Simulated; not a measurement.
## Predicting a coupling of NiF2 from a short series in U

How does one exchange coupling of NiF2 follow the Hubbard U? One row of the series is withheld as a test of the fit.

Program: an electronic-structure code. Level of theory: PBEsol with U = 6 eV on Ni d; plane-wave spin-polarised DFT, collinear, default PAW files, exchange couplings from one run's states. Results are calculated unless marked as measured.

In doubt: warnings of the run leave room for a lower electronic state (in some of the runs), so energies may not be the lowest and differences between runs may mislead.

### 1. Starting point

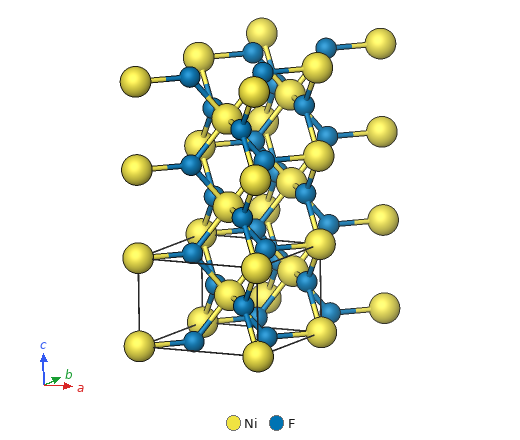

The cell as given, slightly off an axis (nickel yellow, fluorine blue). 1×2×3 cells are drawn. Some periodic images of atoms are drawn too.

### 2. The reference run

The input, input.yaml:

```yaml
crystal:
  lattice:
    - [4.58494077, 0.0, 0.0]
    - [0.0, 4.67632614, 0.0]
    - [0.0, 0.0, 3.0795428]
  atoms:
    - { symbol: Ni, position: [0.0, 0.0, 0.0], spin: 1.7 }
    - { symbol: Ni, position: [0.5, 0.5, 0.5], spin: -1.7 }
    - { symbol: F, position: [0.28789257, 0.31916763, 0.0] }
    - { symbol: F, position: [0.21210743, 0.81916763, 0.5] }
    - { symbol: F, position: [0.71210743, 0.68083237, 0.0] }
    - { symbol: F, position: [0.78789257, 0.18083237, 0.5] }
magnetization:
  spin_polarized: true
kpoints:
  mp_grid: { grid: [6, 6, 8] }
  band_path:
    path:
      - [0.0, 0.0, 0.0]
      - [0.0, 0.0, -0.5]
      - [0.0, 0.5, -0.5]
      - [0.0, 0.5, 0.0]
      - [0.0, 0.0, 0.0]
      - [-0.5, 0.5, 0.0]
      - [-0.5, 0.5, -0.5]
    npoints: 11
hamiltonian:
  xc: pbesol
  hubbard:
    sites: [{ species: Ni, l: d, u_eff: 6.0, starting_ns: occupation_matrices }]
    projectors: ortho-atomic
scf:
  occupations: { method: fermi_dirac, width: 0.05 }
  lower_state_search: "off"
output:
  write_bands: true
  eigenstates:
    nscf_kmesh: { grid: [6, 6, 8] }
    top_band: c48
    exchange_couplings: { magnetic: [{ species: Ni }] }
checkpoint:
  read: ground.run
```

On the command line:

```
$ dft run input.yaml --threads 4 --pin off --max-ram 15360MiB --backend cpu --events-out ev --progress --plain --runs-dir out
```

Numbers of over 12 decimals in the logs are rounded to 6 here.

The program printed:

```text
[...]
k-point 1 ↑: bands = [... 28 lower, 4.2139, 4.4991, 4.6514, 5.0190, 10.3326, 10.4166, 10.8049, 16.3313, ... 5 higher]
  k-point 2 ↑: bands = [... 28 lower, 4.3684, 4.4116, 4.4956, 4.5914, 10.2704, 10.2789, 12.0851, 17.1724, ... 5 higher]
  k-point 99 ↓: bands = [... 28 lower, 4.1078, 4.2548, 4.3740, 4.5908, 10.1710, 10.3632, 15.5911, 15.9195, ... 5 higher]
Occupation matrices written to <dir>
[key lines of the parts left out:]
SCF converged after 17 iterations
Magnetization: 0.0000 μB (32.0000 up, 32.0000 down)
Free energy (F): -14808.671055 eV
Fermi energy:    7.599941 eV
```

Run time: 7.1 min. Hardware: 4 threads of Arm Neoverse V1, shared host; peak memory 1.3 GiB.

The state is antiferromagnetic, the couplings are taken by the formula for constrained moments, and E = −Σ J_ij e_i·e_j over ordered pairs of unit vectors. The series follows the Ni–Ni pairs at 3.62 Å that are the strongest in this run. The other runs read the same saved state with another U_eff and converge it again.

### 3. The series

| U (eV) | J (meV) | mean-field temperature (K) | largest moment (μB) | cheapest rotation on the mesh | gap |
| --- | --- | --- | --- | --- | --- |
| 0 | -3.549 | 197 | 1.57 | not negative | open |
| 3.6 | ? | ? | ? | ? | ? |
| 6 | -1.418 | 80.4 | 1.73 | not negative | open |
| 8.4 | -0.9528 | 55.0 | 1.77 | not negative | open |

The cheapest rotation is the lowest energy of a small turn of the moments; a negative one marks a state that is not the lowest by its couplings. Wanted: J at U = 3.6 eV.

### 4. The fit

As a first guess: antiferromagnetic exchange by virtual hops, direct or through an anion, goes as t²/(U + Δ) in its simplest form, with a hopping t and an offset Δ that U does not change. Then 1/|J| is a straight line in U: 1/|J| = a + b U.

| x = U | y = 1/\|J\| | x − x̄ | y − ȳ | fit |
| --- | --- | --- | --- | --- |
| 0 | 0.2818 | -4.8 | -0.397 | 0.2593 |
| 6 | 0.7052 | 1.20 | 0.0264 | 0.7837 |
| 8.4 | 1.050 | 3.60 | 0.371 | 0.9935 |

With x̄ = 4.8 and ȳ = 0.6788, least squares gives b = Σ(x − x̄)(y − ȳ)/Σ(x − x̄)² = 0.08740 and a = ȳ − b x̄ = 0.2593. At x = 3.6 the line gives y = 0.5740, so J = -1.74 meV.

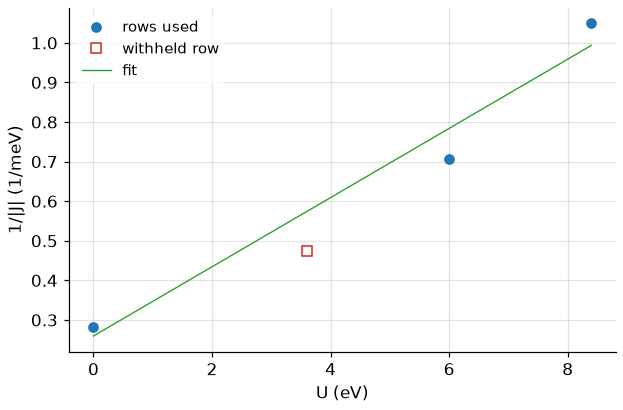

The straight-line fit, with the withheld run beside it.

### 5. Summary of results

| Quantity | Value |
| --- | --- |
| J predicted by the fit | -1.74 meV |
| J of the withheld run | -2.11 meV |
| mean-field temperature of the withheld run | 118 K |
| largest moment of the withheld run | 1.69 μB |
| its cheapest rotation and gap | not negative, open |

In words: The fit predicts -1.74 meV, and the withheld run gave -2.11 meV: a miss of 17 %. The line holds the rows used within 11 % of J, so the simple law is only rough over this range. No offset Δ is read from this fit.

Caveats: Temperatures are mean-field values for classical spins, which lie above the model's own transition. Against total energies, these couplings put the other orders at 9.9 meV («antiferro q=(0,1/2,1/2) +−+−», self-consistent 8.6), 10 meV («antiferro q=(0,0,1/2) +−+−», self-consistent 8.9), 11 meV («antiferro q=(1/2,0,0) +−+−», self-consistent 10), 11 meV («antiferro q=(1/2,1/2,0) +−+−», self-consistent 10) and 23 meV («ferro ++», self-consistent 22) a magnetic atom above «antiferro +−» (free energies at a smearing of 0.05 eV; pairs out to 11.3 Å, the last 1 Å of which moves the sums by up to 7.4e-4 meV; q in fractions of the reciprocal vectors of the smallest cell). The cell is a computed entry of a database, at its computed volume; whether it is the phase that this substance takes at low temperature was not checked, so the results belong to this structure alone. The program's own search for lower states was off in the run that this rests on.

[Logs and program files are shortened in this print: banners, set-up blocks, solver, clock and traceback lines can be left out without a mark of their own.]

[Logs are printed without paths, hosts, clocks, repeated set-up lines and the standing remarks that a program may print on its own settings, such as how far it seeks lower states.]

[Hosts, paths, dates, database ids (printed as entryN), source tags and the programs' standing remarks are cut or masked in the printed files.]

[Where a cell is said to come from a database of computed structures, the database is the Materials Project.]
